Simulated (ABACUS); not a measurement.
## Run report: PbSe, band-structure run (part 1 of 2)

System: PbSe (Fm-3m, 2 atoms in the cell).
Method: Kohn-Sham DFT of a periodic cell, PBEsol, SPMS ONCV 1.0 PBE, no spin polarisation (ABACUS 3.10.1).

The structure derives from an entry of the Crystallography Open Database. It belongs to a series of runs on one base structure; here: bands on the converged density.

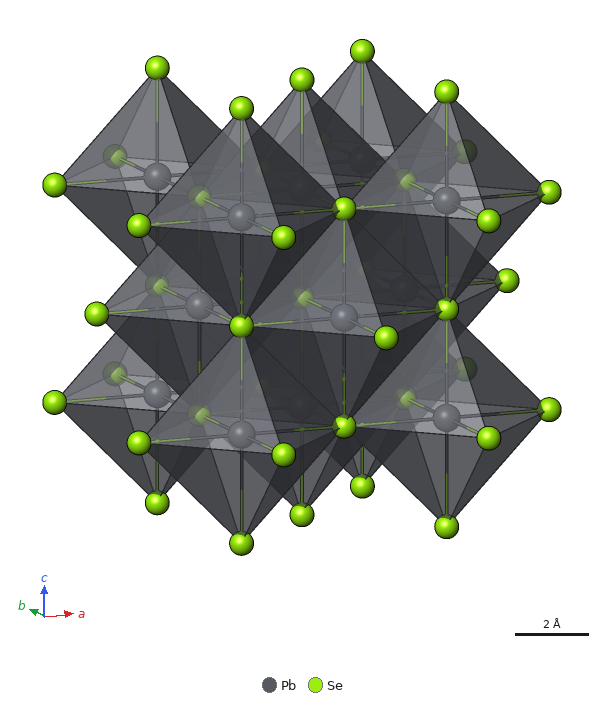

*The structure (polyhedral view of the cell 4 times as large as that of the calculation, set on its symmetry axes, seen slightly off an axis; polyhedra are completed across the faces of the cell).*

## Input
```
INPUT_PARAMETERS
suffix              PbSe
calculation         nscf
basis_type          pw
pseudo_dir          ./
symmetry            -1
dft_functional      pbesol
ecutwfc             87.0
pseudo_rcut         10
nspin               1
nbands              25
ks_solver           dav
smearing_method     fd
smearing_sigma      0.00367493
scf_thr             1e-08
scf_nmax            100
mixing_type         broyden
mixing_beta         0.7
init_chg            file
pw_diag_thr         1e-07
out_band            1
kpar                4
```

## File STRU
```
ATOMIC_SPECIES
Pb 207.2000 82_Pb_14_3.0_3.1_pbe_n_v1.0.upf
Se 78.9710 34_Se_16_1.9_2.1_pbe_n_v1.0.upf

LATTICE_CONSTANT
8.1795146323

LATTICE_VECTORS
0.0000000000 0.7071067812 0.7071067812
0.7071067812 0.0000000000 0.7071067812
0.7071067812 0.7071067812 0.0000000000

ATOMIC_POSITIONS
Cartesian

Pb
0.0
1
0.0000000000 0.0000000000 0.0000000000 1 1 1

Se
0.0
1
0.7071067812 0.7071067812 0.7071067812 1 1 1
```

## File KPT
```
K_POINTS
12
Line
0.00000000 0.00000000 0.00000000 10 // G
0.50000000 0.00000000 0.50000000 10 // X
0.50000000 0.25000000 0.75000000 10 // W
0.37500000 0.37500000 0.75000000 10 // K
0.00000000 0.00000000 0.00000000 10 // G
0.50000000 0.50000000 0.50000000 10 // L
0.62500000 0.25000000 0.62500000 10 // U
0.50000000 0.25000000 0.75000000 10 // W
0.50000000 0.50000000 0.50000000 10 // L
0.37500000 0.37500000 0.75000000 1 // K
0.62500000 0.25000000 0.62500000 10 // U
0.50000000 0.00000000 0.50000000 1 // X
```

Launched with:
```bash
OMP_NUM_THREADS=1 mpirun -np 4 abacus > log
```

## What the program printed
```
ABACUS v3.10.1

               Atomic-orbital Based Ab-initio Computation at UStc

 ------------------------------------------------------------------------------------

 READING GENERAL INFORMATION
                           global_out_dir = OUT.PbSe/
                           global_in_card = INPUT
                               pseudo_dir = ./
                              orbital_dir =
                                    DSIZE = 4
                                    GSIZE = 1

 READING UNITCELL INFORMATION
                                    ntype = 2
                  lattice constant (Bohr) = 8.17951
              lattice constant (Angstrom) = 4.32841

 READING ATOM TYPE 1
                               atom label = Pb
                      L=0, number of zeta = 1
                      L=1, number of zeta = 1
                      L=2, number of zeta = 1
             number of atom for this type = 1

 READING ATOM TYPE 2
                               atom label = Se
                      L=0, number of zeta = 1
                      L=1, number of zeta = 1
                      L=2, number of zeta = 1
             number of atom for this type = 1

                        TOTAL ATOM NUMBER = 2
CARTESIAN COORDINATES ( UNIT =       8.179514632300 Bohr ).
    atom                   x                   y                   z     mag                  vx                  vy                  vz
tauc_Pb1            0.0000000000        0.0000000000        0.0000000000  0.0000        0.0000000000        0.0000000000        0.0000000000
tauc_Se1            0.7071067812        0.7071067812        0.7071067812  0.0000        0.0000000000        0.0000000000        0.0000000000

                          Volume (Bohr^3) = 386.961
                             Volume (A^3) = 57.3417

 Lattice vectors: (Cartesian coordinate: in unit of a_0)
                   +0           +0.707107           +0.707107
            +0.707107                  +0           +0.707107
            +0.707107           +0.707107                  +0
 Reciprocal vectors: (Cartesian coordinate: in unit of 2 pi/a_0)
            -0.707107           +0.707107           +0.707107
            +0.707107           -0.707107           +0.707107
            +0.707107           +0.707107           -0.707107
 The esolver type has been set to : ksdft_pw

                PAO radial cut off (Bohr) = 10

 Read in pseudopotential file is 82_Pb_14_3.0_3.1_pbe_n_v1.0.upf
                     pseudopotential type = NC
          exchange-correlation functional = PBE
                 nonlocal core correction = 1
                        valence electrons = 14
                                     lmax = 2
                           number of zeta = 3
                     number of projectors = 6
                           L of projector = 0
                           L of projector = 0
                           L of projector = 1
                           L of projector = 1
                           L of projector = 2
                           L of projector = 2
 XC functional updated to : pbesol
          exchange-correlation functional = PBESOL
                PAO radial cut off (Bohr) = 10

 Read in pseudopotential file is 34_Se_16_1.9_2.1_pbe_n_v1.0.upf
                     pseudopotential type = NC
          exchange-correlation functional = PBE
                 nonlocal core correction = 1
                        valence electrons = 16
                                     lmax = 2
                           number of zeta = 3
                     number of projectors = 6
                           L of projector = 0
                           L of projector = 0
                           L of projector = 1
                           L of projector = 1
                           L of projector = 2
                           L of projector = 2
 XC functional updated to : pbesol
          exchange-correlation functional = PBESOL
     initial pseudo atomic orbital number = 18

 SETUP THE ELECTRONS NUMBER
            electron number of element Pb = 14
      total electron number of element Pb = 14
            electron number of element Se = 16
      total electron number of element Se = 16
            AUTOSET number of electrons:  = 30
                           occupied bands = 15
                                   NBANDS = 25
                                   NLOCAL = 18

%%%%%%%%%%%%%%%%%%%%%%%%%%%%%%%%%%%%%%%%%%%%%%%%%%%%%%%%%%%%%%%%%%%%%%%%%%%%%%%%%%%%%%%%%%%%%%%%%%%%%%%%%%
 Warning: the number of valence electrons in pseudopotential > 4 for Pb: [Xe] 4f14 5d10 6s2 6p2
 Warning: the number of valence electrons in pseudopotential > 6 for Se: [Ar] 3d10 4s2 4p4
 Pseudopotentials with additional electrons can yield (more) accurate outcomes, but may be less efficient.
 If you're confident that your chosen pseudopotential is appropriate, you can safely ignore this warning.
%%%%%%%%%%%%%%%%%%%%%%%%%%%%%%%%%%%%%%%%%%%%%%%%%%%%%%%%%%%%%%%%%%%%%%%%%%%%%%%%%%%%%%%%%%%%%%%%%%%%%%%%%%

 SETUP THE PLANE WAVE BASIS
 energy cutoff for charge/potential (unit:Ry) = 348
            fft grid for charge/potential = [ 50, 50, 50 ]
                        fft grid division = [ 1, 1, 1 ]
        big fft grid for charge/potential = [ 50, 50, 50 ]
                                     nbxx = 125000
                                     nrxx = 125000

 SETUP PLANE WAVES FOR CHARGE/POTENTIAL
                    number of plane waves = 42615
                         number of sticks = 1615

 PARALLEL PW FOR CHARGE/POTENTIAL
     PROC   COLUMNS(POT)             PW
        1           1615          42615
 --------------- sum -------------------
        1           1615          42615
                            number of |g| = 396
                                  max |g| = 589.5
                                  min |g| = 0

----------- Double Check Mixing Parameters Begin ------------
mixing_type: broyden
mixing_beta: 0.7
mixing_gg0: 1
mixing_gg0_min: 0.1
mixing_ndim: 8
----------- Double Check Mixing Parameters End ------------

 SETUP K-POINTS
                                    nspin = 1
                                   nkstot = 102
K-POINTS DIRECT COORDINATES
 KPOINTS    DIRECT_X    DIRECT_Y    DIRECT_Z  WEIGHT
       1  0.00000000  0.00000000  0.00000000  1.0000
       2  0.05000000  0.00000000  0.05000000  1.0000
       3  0.10000000  0.00000000  0.10000000  1.0000
       4  0.15000000  0.00000000  0.15000000  1.0000
       5  0.20000000  0.00000000  0.20000000  1.0000
       6  0.25000000  0.00000000  0.25000000  1.0000
       7  0.30000000  0.00000000  0.30000000  1.0000
       8  0.35000000  0.00000000  0.35000000  1.0000
       9  0.40000000  0.00000000  0.40000000  1.0000
      10  0.45000000  0.00000000  0.45000000  1.0000
      11  0.50000000  0.00000000  0.50000000  1.0000
      12  0.50000000  0.02500000  0.52500000  1.0000
      13  0.50000000  0.05000000  0.55000000  1.0000
      14  0.50000000  0.07500000  0.57500000  1.0000
      15  0.50000000  0.10000000  0.60000000  1.0000
      16  0.50000000  0.12500000  0.62500000  1.0000
      17  0.50000000  0.15000000  0.65000000  1.0000
      18  0.50000000  0.17500000  0.67500000  1.0000
      19  0.50000000  0.20000000  0.70000000  1.0000
      20  0.50000000  0.22500000  0.72500000  1.0000
      21  0.50000000  0.25000000  0.75000000  1.0000
      22  0.48750000  0.26250000  0.75000000  1.0000
      23  0.47500000  0.27500000  0.75000000  1.0000
      24  0.46250000  0.28750000  0.75000000  1.0000
      25  0.45000000  0.30000000  0.75000000  1.0000
      26  0.43750000  0.31250000  0.75000000  1.0000
      27  0.42500000  0.32500000  0.75000000  1.0000
      28  0.41250000  0.33750000  0.75000000  1.0000
      29  0.40000000  0.35000000  0.75000000  1.0000
      30  0.38750000  0.36250000  0.75000000  1.0000
[... 72 further k points ...]

           k-point number in this process = 26
       minimum distributed K point number = 25

[... K-POINTS CARTESIAN COORDINATES: 26 rows ...]

[... K-POINTS DIRECT COORDINATES: 26 rows ...]

 SETUP PLANE WAVES FOR WAVE FUNCTIONS
     energy cutoff for wavefunc (unit:Ry) = 87
              fft grid for wave functions = [ 50, 50, 50 ]
                    number of plane waves = 6375
                         number of sticks = 451

 PARALLEL PW FOR WAVE FUNCTIONS
     PROC   COLUMNS(POT)             PW
        1            451           6375
 --------------- sum -------------------
        1            451           6375

 SETUP NONLOCAL PSEUDOPOTENTIALS IN PLANE WAVE BASIS
 Pb non-local projectors:
 projector 1 L=0
 projector 2 L=0
 projector 3 L=1
 projector 4 L=1
 projector 5 L=2
 projector 6 L=2
 Se non-local projectors:
 projector 1 L=0
 projector 2 L=0
 projector 3 L=1
 projector 4 L=1
 projector 5 L=2
 projector 6 L=2
      TOTAL NUMBER OF NONLOCAL PROJECTORS = 36

 Init Non-Local PseudoPotential table :
 Init Non-Local-Pseudopotential done.

                                     npwx = 5346

 Make real space PAO into reciprocal space.
       max mesh points in Pseudopotential = 1001
     dq(describe PAO in reciprocal space) = 0.01
                                    max q = 1124

 number of pseudo atomic orbitals for Pb is 3
WARNING: norm of atomic wavefunction # 3 of atomic type Pb is 0.999464, renormalized

 number of pseudo atomic orbitals for Se is 3
WARNING: norm of atomic wavefunction # 3 of atomic type Se is 0.999991, renormalized

 -------------------------------------------
 NONSELF-CONSISTENT
 -------------------------------------------
                                 init_chg = file
 try to read charge from file
 Read in the charge density: OUT.PbSe//PbSe-CHARGE-DENSITY.restart

 PW ALGORITHM --------------- ION=   1  ELEC=   1--------------------------------

 k(1/102) Iter steps (avg)=8 threshold=1e-07

 k(2/102) Iter steps (avg)=8 threshold=1e-07
```
